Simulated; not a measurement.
# Cr: single-point calculation

System: Cr (slab, 6 atoms in the cell).
Method: DFT, LDA, plane waves, PAW, no spin polarisation.

The structure derives from an entry of the Crystallography Open Database.

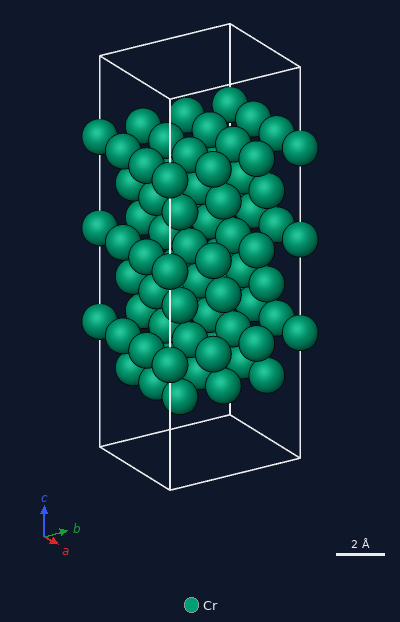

*The input geometry (spheres-only view of the 3 × 3 repeat of the cell, with the vacuum cut short, seen slightly off an axis).*

Input file
```yaml
crystal:
  lattice:
    - [2.4662931405, 0.0, 0.0]
    - [-0.8220977135, 2.325243472, 0.0]
    - [0.0, 0.0, 25.0685995839]
  atoms:
    - { symbol: Cr, position: [0.5, 0.5, 0.3021364453] }
    - { symbol: Cr, position: [0.0, 0.0, 0.3789709001] }
    - { symbol: Cr, position: [0.5, 0.5, 0.4597998659] }
    - { symbol: Cr, position: [0.0, 0.0, 0.5402090928] }
    - { symbol: Cr, position: [0.5, 0.5, 0.6210280423] }
    - { symbol: Cr, position: [0.0, 0.0, 0.6978556536] }
kpoints:
  mp_grid: { grid: [8, 8, 1] }
hamiltonian:
  xc: lda
scf:
  occupations: { method: gaussian, width: 0.1 }
  convergence: { dr2_threshold: 1.0e-05 }
output:
  forces: true
  eigenvalues: true
efield:
  axis: 3
  dipole_correction: true
  ramp_width: 0.04
```

Run on 4 threads of Intel Xeon (Granite Rapids), 32 GiB of memory available, shared host.

Command:
```bash
dft run input.yaml --threads 4 --pin off --max-ram 8192MiB --backend cpu --events-out ev --progress --plain --runs-dir out
```

Output
```
Warning: scf.convergence.dr2_threshold = 1e-5 eV is looser than this run's default, which is 1e-7 eV or tighter. The error in the forces grows as the threshold's square root, so leave the key out unless less accurate forces are enough
Engine: dft, x86_64-unknown-linux-gnu
Pseudopotentials: kind: paw
Pseudopotential: Cr, paw, valence charge 14, recommended cutoff 420 eV (normal), Cr.paw
Functional definition: SPW92
  exchange = slater_x
  correlation = pw_c
Crystal: 6 atoms, lattice volume = 143.762 Å³
Basis set: ecut = 420 eV, 2781 PW (Γ)
Bands: 51, of which v1, the nominal top of the filled ones, is band 42 counted from 1 (41 counted from 0)
Symmetry: 4 space group operations
Space group: Cmm2 (ITA 35), of the structure as read, at distance tolerance 5.2e-5 Å
k-points: 21 of 64
Non-local potential: Cr, projectors of the file, l = 0: 3, l = 1: 2, l = 2: 3, l = 3: 1
PAW form: soft (Blöchl's): semilocal exchange-correlation on the pseudo side does not see the compensation charge
PAW frozen core: Cr, regenerated for the run's functional, and the local potential with it (the file was generated under x = pbe(κ = 0.804, μ = 0.2195149727645171), c = pbe(β = 0.06672455060314922))
PAW one-centre angular grid: Cr, 590 points (default); XC on 64 Gauss nodes
Initial density: superposition of atomic densities (neutral atoms: chi_scale 0, normalization atom), corrected by the library's trained network
Initial wavefunctions: pseudopotential atomic-orbital guess
Functional: x = slater, c = lda
SCF iter   1: F=—  HF=-19935.653992 eV  |F-HF|=—  |Δ(HF+E_count)|=         —  Δρ=2.41e-2  dr2=8.76e0  ethr=1.77e-3  p=0.000 e·Å  D=2.17e-6 V/Å  ΔV_dip=-0.00 eV  dr2_dipole=1.27e-5  V_vac-E_F(+/−)=4.41/4.41 eV  ⟨swp⟩=8.2  Hψ=4577  notcnv=0  defer=1
efield: sawtooth ramp at fractional position 0.9800 (placed from the atoms, in the widest stretch of the axis that holds none; the zero of the levels goes with the place), width 0.0400; the density the first Hamiltonian is built on has a dipole p = 0.000 e·Å; the dipole correction subtracts the counter field D = 2.17e-6 V/Å, which shifts the + side's vacuum level by -0.00 eV against the − side's; the planar-averaged density in the ramp window peaks in size at 7.4e-5 e/Å³
preconditioner: auto → LDOS  [metal: Δε(μ)=0.016 eV  Ē_g=3.281 eV  σ=0.100 eV  W_gap=0.09  n_scr=18 (ndim 8)  ℏωp=18.6 eV  f_vac=0.472  D(μ)=6.24/eV (n_scr^D=42)  β→1.0]
SCF iter   2: F=—  HF=-19935.545953 eV  |F-HF|=—  |Δ(HF+E_count)|=   1.08e-1  Δρ=1.24e-2  dr2=3.76e-1  ethr=1.77e-3  p=-0.000 e·Å  D=-3.94e-5 V/Å  ΔV_dip=0.00 eV  dr2_dipole=3.80e-6  V_vac-E_F(+/−)=4.95/4.95 eV  ⟨swp⟩=2.6  Hψ=1492  notcnv=0  defer=46
SCF iter   3: F=—  HF=-19935.520095 eV  |F-HF|=—  |Δ(HF+E_count)|=   2.59e-2  Δρ=4.38e-3  dr2=3.07e-2  ethr=4.48e-4  p=-0.000 e·Å  D=-1.35e-5 V/Å  ΔV_dip=0.00 eV  dr2_dipole=1.54e-6  V_vac-E_F(+/−)=4.94/4.94 eV  ⟨swp⟩=3.1  Hψ=1821  notcnv=0  defer=47
SCF iter   4: F=—  HF=-19935.515089 eV  |F-HF|=—  |Δ(HF+E_count)|=   5.01e-3  Δρ=9.06e-4  dr2=1.87e-3  ethr=3.65e-5  p=-0.000 e·Å  D=-2.25e-5 V/Å  ΔV_dip=0.00 eV  dr2_dipole=1.12e-6  V_vac-E_F(+/−)=4.97/4.97 eV  ⟨swp⟩=2.8  Hψ=1804  notcnv=0  defer=46
SCF iter   5: F=—  HF=-19935.514950 eV  |F-HF|=—  |Δ(HF+E_count)|=   1.38e-4  Δρ=2.72e-4  dr2=3.50e-4  ethr=2.22e-6  p=-0.000 e·Å  D=-1.31e-7 V/Å  ΔV_dip=0.00 eV  dr2_dipole=1.58e-8  V_vac-E_F(+/−)=5.01/5.01 eV  ⟨swp⟩=2.8  Hψ=1639  notcnv=0  defer=46
SCF iter   6: F=—  HF=-19935.514938 eV  |F-HF|=—  |Δ(HF+E_count)|=   1.20e-5  Δρ=1.60e-4  dr2=1.09e-4  ethr=4.17e-7  p=-0.000 e·Å  D=-1.65e-5 V/Å  ΔV_dip=0.00 eV  dr2_dipole=8.95e-7  V_vac-E_F(+/−)=5.04/5.04 eV  ⟨swp⟩=2.5  Hψ=1457  notcnv=0  defer=46
SCF iter   7: F=—  HF=-19935.514929 eV  |F-HF|=—  |Δ(HF+E_count)|=   9.80e-6  Δρ=4.48e-5  dr2=1.37e-5  ethr=1.29e-7  p=0.000 e·Å  D=5.85e-6 V/Å  ΔV_dip=-0.00 eV  dr2_dipole=1.64e-7  V_vac-E_F(+/−)=5.05/5.05 eV  ⟨swp⟩=2.2  Hψ=1450  notcnv=0  defer=46
SCF iter   8: F=-19935.514928 eV  HF=-19935.514929 eV  |F-HF|=4.13e-7  |Δ(HF+E_count)|=   1.66e-9  Δρ=2.51e-5  dr2=1.23e-6  ethr=1.19e-8  p=-0.000 e·Å  D=-2.59e-6 V/Å  ΔV_dip=0.00 eV  dr2_dipole=3.58e-8  V_vac-E_F(+/−)=5.05/5.05 eV  ⟨swp⟩=13.1  Hψ=4802  notcnv=0
SCF 1 converged in 8 iterations: F = -19935.514928 eV  dr2 = 1.23e-6
  greatest PAW one-centre occupation: 1.000 electrons in one spin orbital (limit 2), on the Cr atom at site 4 (counted from 0), in its partial waves of l = 0
SCF converged after 8 iterations
Free energy (F): -19935.514928 eV
Harris-Foulkes:  -19935.514929 eV  (|F-HF|=4.13e-7)
Internal energy: -19935.483730 eV  (E = F + TS)
E sigma→0 (E₀):  -19935.499329 eV
Entropy (-TS):   -0.031198 eV (-5.200 meV/atom)
Fermi energy:    6.684027 eV
Dipole field:    D = -0.000303 V/Å  (p = -0.000240 e·Å, saw-weighted, corrected)
Work function:   Φ+ = 5.0601 eV   Φ− = 5.0526 eV
Levels:          The Fermi level and band energies are counted from a zero that moves with the ramp; work functions are not
--- Per-component energies (eV) ---
  E_band       = -1910.845949
  E_kinetic    = 2059.774033
  E_local      = -136227.445365  (includes V_loc(G=0)·N_el)
  E_nonlocal   = 501.426061
  E_hartree    = 67132.456633
  E_xc         = -831.986748
  E_vxc        = -1067.160698  (∫ρ·V_xc dr)
  E_paw        = -6846.118707  (= ΣΔE_a)
  E_vpaw       = -1442.598783  (= ΣTr[D̂ρ^β])
  E_aug_tail   = 0.001989  (compensation charges beyond the density's cutoff)
  E_efield     = 0.000000  (sawtooth field / dipole correction)
  E_vefield    = 0.000003  (∫n·V_field dr)
  E_ewald      = 54274.217624
  E_core_change = 2.190748  (= ΣΔE_core)
  E_smearing   = -0.031198  (= −TS)
  E_closure    = 0.000000  (closes the sum)
  Σ components = -19935.514928   (vs F -19935.514928, Δ=0.00e0)
--- Forces (eV/Å), atoms counted from 1 ---
  atom   1  Cr     0.00000000     0.00000000     0.68873976
  atom   2  Cr     0.00000000     0.00000000    -0.10288406
  atom   3  Cr     0.00000000    -0.00000000     0.02564580
  atom   4  Cr     0.00000000     0.00000000    -0.02742717
  atom   5  Cr    -0.00000000     0.00000000     0.10374667
  atom   6  Cr     0.00000000     0.00000000    -0.68744807
  max |Σ_I F_I| component: 3.73e-4 eV/Å
--- Band table (eV; the first three rows and the last of 21) ---
  k-point 0: bands = ["-64.5453", "-64.5182", "-64.4475", "-64.3682", "-64.2448", "-64.2438", "-36.5599", "-36.4488", "-36.2322", "-35.9662", "-35.9546", "-35.9220", "-35.8194", "-35.7615", "-35.7060", "-35.7040", "-35.7039", "-35.6687", "-35.6574", "-35.6541", "-35.5394", "-35.5380", "-35.4476", "-35.4474", "-0.9016", "-0.2153", "0.8548", "1.8428", "2.2291", "2.2511", "4.2587", "4.4328", "4.8205", "5.2852", "5.4452", "5.6008", "5.6164", "5.7501", "5.7818", "5.7940", "5.8948", "6.0560", "6.2879", "7.0800", "7.0910", "7.4845", "7.5292", "7.6102", "7.6901", "7.7899", "7.8178"]
  k-point 1: bands = ["-64.5226", "-64.4978", "-64.4312", "-64.3573", "-64.2324", "-64.2318", "-36.5186", "-36.4277", "-36.2556", "-36.0658", "-35.9761", "-35.9504", "-35.8515", "-35.7994", "-35.7542", "-35.7522", "-35.7172", "-35.7122", "-35.7006", "-35.6712", "-35.5947", "-35.5833", "-35.4835", "-35.4832", "-0.4056", "0.2548", "1.2944", "2.2740", "2.6477", "2.6551", "4.3138", "4.4590", "4.8156", "5.1087", "5.2889", "5.3040", "5.5137", "5.5205", "5.6361", "5.6372", "6.1103", "6.1768", "6.4003", "6.5142", "6.7514", "7.3501", "7.3614", "7.4381", "7.5729", "7.6131", "7.6741"]
  k-point 2: bands = ["-64.4646", "-64.4471", "-64.3924", "-64.3339", "-64.2030", "-64.2027", "-36.4180", "-36.4035", "-36.3574", "-36.2763", "-36.1347", "-36.1018", "-35.9679", "-35.8929", "-35.8888", "-35.8523", "-35.7698", "-35.7611", "-35.7440", "-35.7080", "-35.7008", "-35.6614", "-35.5011", "-35.5004", "0.8894", "1.3900", "2.1912", "2.9827", "3.4648", "3.5229", "4.3248", "4.3388", "4.5872", "4.8671", "5.0152", "5.0174", "5.2179", "5.2821", "5.4278", "5.4286", "5.5957", "5.6242", "7.1039", "7.1129", "7.3938", "7.4328", "7.4716", "7.4772", "7.6398", "7.7024", "7.9238"]
  k-point 20: bands = ["-64.3334", "-64.3165", "-64.2634", "-64.2064", "-64.0744", "-64.0741", "-36.5981", "-36.5610", "-36.4634", "-36.3546", "-36.3031", "-36.2732", "-36.2630", "-36.2079", "-36.2061", "-36.1971", "-36.1463", "-36.0458", "-36.0148", "-35.8601", "-35.8527", "-35.8500", "-35.7202", "-35.6632", "2.3625", "2.3981", "2.4511", "2.7141", "2.7711", "2.8407", "3.2751", "3.3330", "3.5931", "4.3648", "4.6546", "4.8335", "5.7660", "5.9291", "7.0228", "7.1432", "7.3221", "7.3509", "7.5991", "7.7328", "8.1981", "8.2946", "8.6749", "8.9381", "8.9466", "9.1843", "9.2317"]
```

Summary

```csv
quantity,value
outcome,converged
electrons treated,84
free energy,−19935.5149 eV
Fermi energy,6.684 eV
gap on the k-point mesh,none (metallic)
largest force (length of the vector),0.689 eV/Å
wall time,2.1 s (CPU time 7.6 s)
peak memory,0.52 GiB
```

Remarks

Settings chosen away from the usual ones: hamiltonian.xc set to lda (from pbe); kpoints.mp_grid.grid set to [8, 8, 1] (from [15, 15, 1]); scf.convergence.dr2_threshold set to 1e-05; basis.ecutwfc removed. These settings are looser than, or depart from, a standard set-up, so the numbers are not reference values for this system. Warnings of the run: the SCF threshold is loose for the printed forces. The run has no spin polarisation, so a magnetic state may lie lower.
